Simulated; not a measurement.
# Field-gradient calculation of YbCrO4 (part 1 of 2)

System: YbCrO4 (I4₁/amd, 12 atoms in the cell).
Method: DFT, PBE, plane-wave PAW, default files, scalar-relativistic, no spin polarisation.

The structure derives from an entry of the Crystallography Open Database. Figures and captions count atoms from 1; the log counts them from 0 in places.

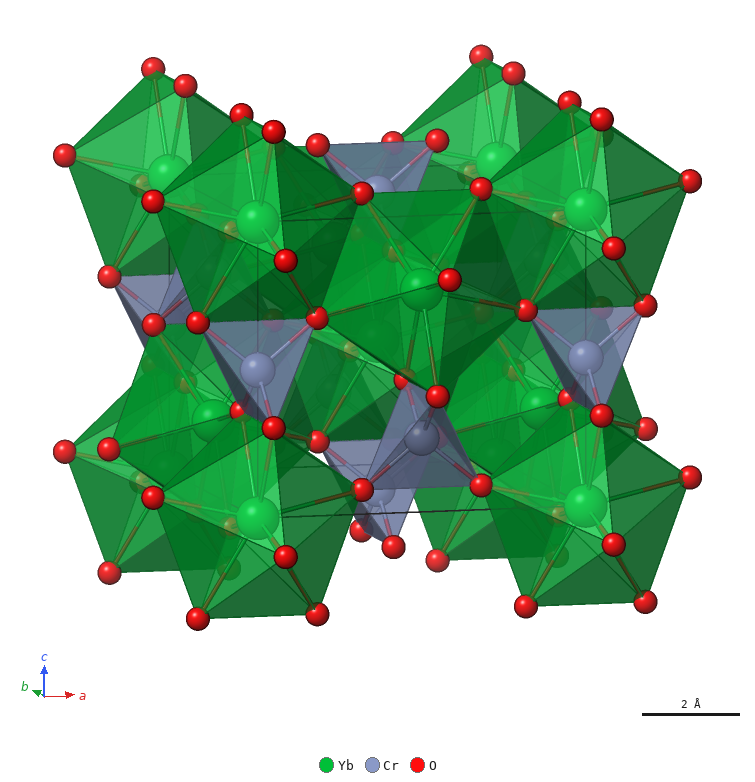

*The structure as given in the input (polyhedral view of the cell 2 times as large as that of the calculation, set on its symmetry axes, seen slightly off an axis; polyhedra are completed across the faces of the cell).*

Input
```yaml
crystal:
  lattice:
    - [-3.529, 3.529, 3.108]
    - [3.529, -3.529, 3.108]
    - [3.529, 3.529, -3.108]
  atoms:
    - { symbol: Yb, position: [0.0, 0.0, 0.0] }
    - { symbol: Yb, position: [0.75, 0.25, 0.5] }
    - { symbol: Cr, position: [0.5, 0.5, 0.0] }
    - { symbol: Cr, position: [0.25, 0.75, 0.5] }
    - { symbol: O, position: [0.514, 0.332, 0.182] }
    - { symbol: O, position: [0.082, 0.4, 0.318] }
    - { symbol: O, position: [0.15, 0.332, 0.818] }
    - { symbol: O, position: [0.082, 0.764, 0.682] }
    - { symbol: O, position: [0.236, 0.918, 0.318] }
    - { symbol: O, position: [0.668, 0.486, 0.818] }
    - { symbol: O, position: [0.6, 0.918, 0.682] }
    - { symbol: O, position: [0.668, 0.85, 0.182] }
kpoints:
  mp_grid: { grid: [5, 5, 5] }
scf:
  occupations: { method: fermi_dirac, width: 0.02 }
hamiltonian:
  xc: pbe
  pseudopotentials: { kind: paw }
output:
  forces: true
  stress: true
  populations: true
  efg:
    quadrupole_moments_barn: { Yb: 2.8, Cr: -0.15, O: -0.02558 }
    contact_densities: true
  write_density: true
  write_potential: true
  elf: true
  volumetric_format: npy
```

Launch command:
```bash
dft run input.yaml --threads 1 --pin off --max-ram 2560MiB --backend cpu --events-out ev --progress --plain --runs-dir out
```

What the program printed
```
Yb: projections on atomic orbitals take those of the free atom [Kr 4d10] 4f14 5s2 5p6 5d0 6s2, of charge +0.00 (hamiltonian.pseudopotentials.projection_atoms); the dataset's partial waves leave at most 1.5e-4 of an orbital's norm unspanned inside its sphere
Yb: output.efg is read without spin–orbit coupling, which moves field gradients at and beside such atoms by some per cent and up to a factor of two; PAW files take it under magnetization.noncollinear and magnetization.spin_orbit
Engine: dft, aarch64-unknown-linux-gnu
Pseudopotentials: kind: paw
Pseudopotential: Yb, paw, valence charge 24, recommended cutoff 420 eV (normal), Yb.paw
Pseudopotential: Cr, paw, valence charge 14, recommended cutoff 420 eV (normal), Cr.paw
Pseudopotential: O, paw, valence charge 6, recommended cutoff 420 eV (normal), O.paw
Functional definition: PBE
  parameter kappa = 0.804
  parameter beta = 0.06672455060314922
  exchange = pbe_x(kappa = kappa, mu = beta*pi^2/3)
  correlation = pbe_c(beta = beta)
Crystal: 12 atoms, lattice volume = 154.826 Å³
Basis set: ecut = 420 eV, 3047 PW (Γ), exchange–correlation on 80×80×80 points (8 copies of the dense FFT grid, shifted against one another)
Bands: 75, of which v1, the nominal top of the filled ones, is band 62 counted from 1 (61 counted from 0)
Symmetry: 16 space group operations
Space group: I41/amd (ITA 141), of the structure as read, at distance tolerance 5.4e-5 Å
k-points: 18 of 125
Non-local potential: Yb, projectors of the file, l = 0: 3, l = 1: 2, l = 2: 2, l = 3: 3
Non-local potential: Cr, projectors of the file, l = 0: 3, l = 1: 2, l = 2: 3, l = 3: 1
Non-local potential: O, projectors of the file, l = 0: 2, l = 1: 2, l = 2: 1
PAW form: soft (Blöchl's): semilocal exchange-correlation on the pseudo side does not see the compensation charge
PAW one-centre angular grid: Yb, 590 points (default); XC on 64 Gauss nodes
PAW one-centre angular grid: Cr, 590 points (default); XC on 64 Gauss nodes
PAW one-centre angular grid: O, 110 points (default); XC on 64 Gauss nodes
Initial density: superposition of atomic densities (neutral atoms: chi_scale 0, normalization atom), corrected by the library's trained network
Initial wavefunctions: pseudopotential atomic-orbital guess
Functional: x = pbe(κ = 0.804, μ = 0.2195149727645171), c = pbe(β = 0.06672455060314922)
SCF iter   1: F=—  HF=-38894.762338 eV  |F-HF|=—  |Δ(HF+E_count)|=         —  Δρ=1.57e-2  dr2=4.06e-1  ethr=1.77e-3  ⟨swp⟩=5.4  Hψ=5752  notcnv=0  defer=5
preconditioner: auto → LDOS  [insulator: Δε(μ)=0.140 eV  Ē_g=10.447 eV  σ=0.020 eV  W_gap=0.89  n_scr=46 (ndim 8)  ℏωp=30.4 eV  f_vac=0.128  D(μ)=1.48/eV (n_scr^D=4)  ε∞_Penn≈9.5  β→1.0]
SCF iter   2: F=—  HF=-38897.326583 eV  |F-HF|=—  |Δ(HF+E_count)|=    2.56e0  Δρ=4.04e-1  dr2=2.89e2  ethr=3.27e-4  ⟨swp⟩=4.0  Hψ=3059  notcnv=0  defer=61  recentre
SCF iter   3: F=—  HF=-38894.758557 eV  |F-HF|=—  |Δ(HF+E_count)|=    2.57e0  Δρ=1.51e-2  dr2=3.77e-1  ethr=3.27e-4  ⟨swp⟩=3.1  Hψ=2936  notcnv=0  defer=29
SCF iter   4: F=—  HF=-38894.751832 eV  |F-HF|=—  |Δ(HF+E_count)|=   6.73e-3  Δρ=1.22e-2  dr2=2.49e-1  ethr=3.04e-4  ⟨swp⟩=1.8  Hψ=1591  notcnv=0  defer=31
SCF iter   5: F=—  HF=-38894.744138 eV  |F-HF|=—  |Δ(HF+E_count)|=   7.69e-3  Δρ=7.04e-3  dr2=8.68e-2  ethr=2.01e-4  ⟨swp⟩=1.5  Hψ=1309  notcnv=0  defer=36
SCF iter   6: F=—  HF=-38894.740461 eV  |F-HF|=—  |Δ(HF+E_count)|=   3.68e-3  Δρ=1.17e-3  dr2=2.71e-3  ethr=7.00e-5  ⟨swp⟩=1.8  Hψ=1331  notcnv=0  defer=45
SCF iter   7: F=—  HF=-38894.740294 eV  |F-HF|=—  |Δ(HF+E_count)|=   1.68e-4  Δρ=1.35e-3  dr2=2.58e-3  ethr=2.19e-6  ⟨swp⟩=2.0  Hψ=2378  notcnv=0  defer=52
SCF iter   8: F=—  HF=-38894.740342 eV  |F-HF|=—  |Δ(HF+E_count)|=   4.82e-5  Δρ=1.67e-3  dr2=4.64e-3  ethr=2.08e-6  ⟨swp⟩=1.0  Hψ=1297  notcnv=0  defer=52
SCF iter   9: F=—  HF=-38894.740270 eV  |F-HF|=—  |Δ(HF+E_count)|=   7.17e-5  Δρ=1.18e-3  dr2=2.44e-3  ethr=2.08e-6  ⟨swp⟩=1.0  Hψ=1297  notcnv=0  defer=52
SCF iter  10: F=—  HF=-38894.740194 eV  |F-HF|=—  |Δ(HF+E_count)|=   7.60e-5  Δρ=4.19e-4  dr2=2.86e-4  ethr=1.96e-6  ⟨swp⟩=1.0  Hψ=1297  notcnv=0  defer=52
SCF iter  11: F=—  HF=-38894.740187 eV  |F-HF|=—  |Δ(HF+E_count)|=   6.84e-6  Δρ=3.37e-5  dr2=9.07e-7  ethr=2.31e-7  ⟨swp⟩=1.0  Hψ=1297  notcnv=0  defer=52
SCF iter  12: F=—  HF=-38894.740157 eV  |F-HF|=—  |Δ(HF+E_count)|=   3.04e-5  Δρ=1.00e-4  dr2=1.73e-5  ethr=7.32e-10  ⟨swp⟩=2.0  Hψ=2408  notcnv=0  defer=52
SCF iter  13: F=—  HF=-38894.740156 eV  |F-HF|=—  |Δ(HF+E_count)|=   5.88e-7  Δρ=1.84e-5  dr2=6.27e-7  ethr=7.32e-10  ⟨swp⟩=2.2  Hψ=1939  notcnv=0  defer=52
SCF iter  14: F=—  HF=-38894.740156 eV  |F-HF|=—  |Δ(HF+E_count)|=   2.29e-8  Δρ=8.87e-6  dr2=1.44e-7  ethr=5.06e-10  ⟨swp⟩=1.1  Hψ=1298  notcnv=0  defer=52
SCF iter  15: F=-38894.740156 eV  HF=-38894.740156 eV  |F-HF|=3.44e-8  |Δ(HF+E_count)|=   3.00e-9  Δρ=4.02e-6  dr2=2.92e-8  ethr=8.06e-11  ⟨swp⟩=15.6  Hψ=10104  notcnv=0
SCF 1 converged in 15 iterations: F = -38894.740156 eV  dr2 = 2.92e-8
  greatest PAW one-centre occupation: 1.000 electrons in one spin orbital (limit 2), on the Cr atom at site 3 (counted from 0), in its partial waves of l = 0
```

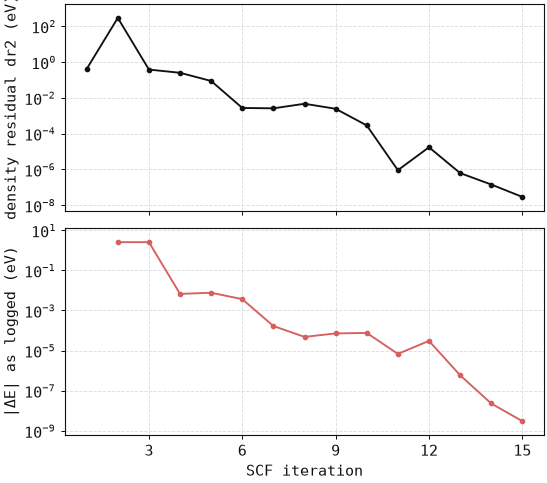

*Convergence of the self-consistent field: density residual dr2 and size of the energy change against the SCF iteration.*

The residual falls unevenly and jumps up by a factor of two or more 2 times on the way down.

```
SCF converged after 15 iterations
Free energy (F): -38894.740156 eV
Harris-Foulkes:  -38894.740156 eV  (|F-HF|=3.44e-8)
Internal energy: -38894.728704 eV  (E = F + TS)
E sigma→0 (E₀):  -38894.734430 eV
Entropy (-TS):   -0.011452 eV (-0.954 meV/atom)
Fermi energy:    9.979431 eV
--- Per-component energies (eV) ---
  E_band       = -636.771624
  E_kinetic    = 2805.269394
  E_local      = -19212.608293  (includes V_loc(G=0)·N_el)
  E_nonlocal   = 1603.843133
  E_hartree    = 8089.497696
  E_xc         = -1202.607524
  E_vxc        = -1524.268200  (∫ρ·V_xc dr)
  E_paw        = -18336.398627  (= ΣΔE_a)
  E_vpaw       = -488.012102  (= ΣTr[D̂ρ^β])
  E_aug_tail   = 0.020434  (compensation charges beyond the density's cutoff)
  E_ewald      = -12641.744917
  E_smearing   = -0.011452  (= −TS)
  E_closure    = -0.000000  (closes the sum)
  Σ components = -38894.740156   (vs F -38894.740156, Δ=0.00e0)
--- Forces (eV/Å), atoms counted from 1 ---
  atom   1  Yb     0.00000000    -0.00000000     0.00000000
  atom   2  Yb    -0.00000000    -0.00000000     0.00000000
  atom   3  Cr     0.00000000     0.00000000     0.00000000
  atom   4  Cr    -0.00000000    -0.00000000     0.00000000
  atom   5  O      0.00000000     0.75041422    -0.27483682
  atom   6  O     -0.75041422     0.00000000    -0.27483682
  atom   7  O     -0.00000000    -0.75041422    -0.27483682
  atom   8  O      0.75041422    -0.00000000    -0.27483682
  atom   9  O      0.00000000    -0.75041422     0.27483682
  atom  10  O     -0.75041422    -0.00000000     0.27483682
  atom  11  O      0.00000000     0.75041422     0.27483682
  atom  12  O      0.75041422    -0.00000000     0.27483682
  max |Σ_I F_I| component: 1.11e-16 eV/Å
--- Stress (GPa, compression-positive) ---
        7.522743       0.000000      -0.000000
        0.000000       7.522743       0.000000
        0.000000       0.000000       5.668466
  P = ⅓ Tr σ = 6.9047 GPa (69.047 kbar)
--- PAW observables at the nuclei: V_zz in 10²¹ V/m², potentials from the cell's mean, atoms counted from 1 ---
  atom   1  Yb V_zz =    +6.071403   η = 0.0000   by run symmetry: allowed   C_q = +411.0565 MHz
            electrostatic potential = -13557.744081 V   contact ρ = 6428945.665667 e/Å³
  atom   2  Yb V_zz =    +6.071403   η = 0.0000   by run symmetry: allowed   C_q = +411.0565 MHz
            electrostatic potential = -13557.744081 V   contact ρ = 6428945.665667 e/Å³
  atom   3  Cr V_zz =    -2.181848   η = 0.0000   by run symmetry: allowed   C_q = +7.9135 MHz
            electrostatic potential = -2856.143937 V   contact ρ = 76348.826724 e/Å³
  atom   4  Cr V_zz =    -2.181848   η = 0.0000   by run symmetry: allowed   C_q = +7.9135 MHz
            electrostatic potential = -2856.143937 V   contact ρ = 76348.826724 e/Å³
  atom   5  O  V_zz =    +3.165789   η = 0.2393   by run symmetry: allowed   C_q = -1.9581 MHz
            electrostatic potential = -623.788996 V   contact ρ = 2158.858956 e/Å³
  atom   6  O  V_zz =    +3.165789   η = 0.2393   by run symmetry: allowed   C_q = -1.9581 MHz
            electrostatic potential = -623.788996 V   contact ρ = 2158.858956 e/Å³
  atom   7  O  V_zz =    +3.165789   η = 0.2393   by run symmetry: allowed   C_q = -1.9581 MHz
            electrostatic potential = -623.788996 V   contact ρ = 2158.858956 e/Å³
  atom   8  O  V_zz =    +3.165789   η = 0.2393   by run symmetry: allowed   C_q = -1.9581 MHz
            electrostatic potential = -623.788996 V   contact ρ = 2158.858956 e/Å³
  atom   9  O  V_zz =    +3.165789   η = 0.2393   by run symmetry: allowed   C_q = -1.9581 MHz
            electrostatic potential = -623.788996 V   contact ρ = 2158.858956 e/Å³
  atom  10  O  V_zz =    +3.165789   η = 0.2393   by run symmetry: allowed   C_q = -1.9581 MHz
            electrostatic potential = -623.788996 V   contact ρ = 2158.858956 e/Å³
  atom  11  O  V_zz =    +3.165789   η = 0.2393   by run symmetry: allowed   C_q = -1.9581 MHz
            electrostatic potential = -623.788996 V   contact ρ = 2158.858956 e/Å³
  atom  12  O  V_zz =    +3.165789   η = 0.2393   by run symmetry: allowed   C_q = -1.9581 MHz
            electrostatic potential = -623.788996 V   contact ρ = 2158.858956 e/Å³
--- Band table (eV; the first three rows and the last of 18) ---
  k-point 0: bands = ["-64.1262", "-64.1259", "-41.0455", "-41.0369", "-35.7124", "-35.7123", "-35.4907", "-35.4907", "-35.4880", "-35.4880", "-13.6782", "-13.6782", "-13.5478", "-13.4399", "-13.3702", "-13.3702", "-9.7753", "-9.0721", "-8.6922", "-8.6922", "-8.6679", "-8.4834", "-8.4335", "-8.4335", "2.7853", "3.4329", "3.4644", "3.5305", "3.5916", "3.5916", "3.9731", "4.1753", "4.1753", "4.4630", "4.4630", "4.4672", "4.7253", "4.9935", "5.2057", "5.6600", "6.0084", "6.0084", "6.7578", "6.7578", "6.8204", "6.9327", "6.9327", "7.2956", "9.5754", "9.6631", "9.7283", "9.7283", "9.7327", "9.7327", "9.7341", "9.7521", "9.8018", "9.8038", "9.8490", "9.8490", "9.9006", "9.9006", "9.9131", "10.0740", "10.6796", "10.7795", "11.2029", "12.1162", "12.3238", "12.3238", "12.6939", "12.6939", "13.9713", "16.1125", "16.3662"]
  k-point 1: bands = ["-64.1262", "-64.1259", "-41.0447", "-41.0377", "-35.7124", "-35.7123", "-35.4905", "-35.4905", "-35.4882", "-35.4882", "-13.6888", "-13.6554", "-13.5128", "-13.4966", "-13.4085", "-13.3355", "-9.6505", "-9.0557", "-8.7824", "-8.7258", "-8.5955", "-8.5448", "-8.5356", "-8.3635", "2.8731", "3.4056", "3.4059", "3.4638", "3.5550", "3.7957", "3.8154", "3.9947", "4.2436", "4.3702", "4.5616", "4.7020", "4.9178", "4.9512", "5.2987", "5.8013", "5.9680", "6.0961", "6.5948", "6.6093", "6.7976", "6.8474", "6.8503", "7.2015", "9.6052", "9.6660", "9.7324", "9.7383", "9.7469", "9.7545", "9.7656", "9.7978", "9.8018", "9.8176", "9.8456", "9.8961", "9.8975", "9.9103", "9.9628", "10.1072", "10.6819", "10.7094", "11.2708", "12.0469", "12.1505", "12.2321", "12.4058", "12.5687", "14.4420", "16.0858", "16.2408"]
```

Time and hardware: the run behind this (12 atoms in its input) needed 32 s (wall time) on one thread of Arm Neoverse V1. The host was shared, so the time is rough. The program was a development build.
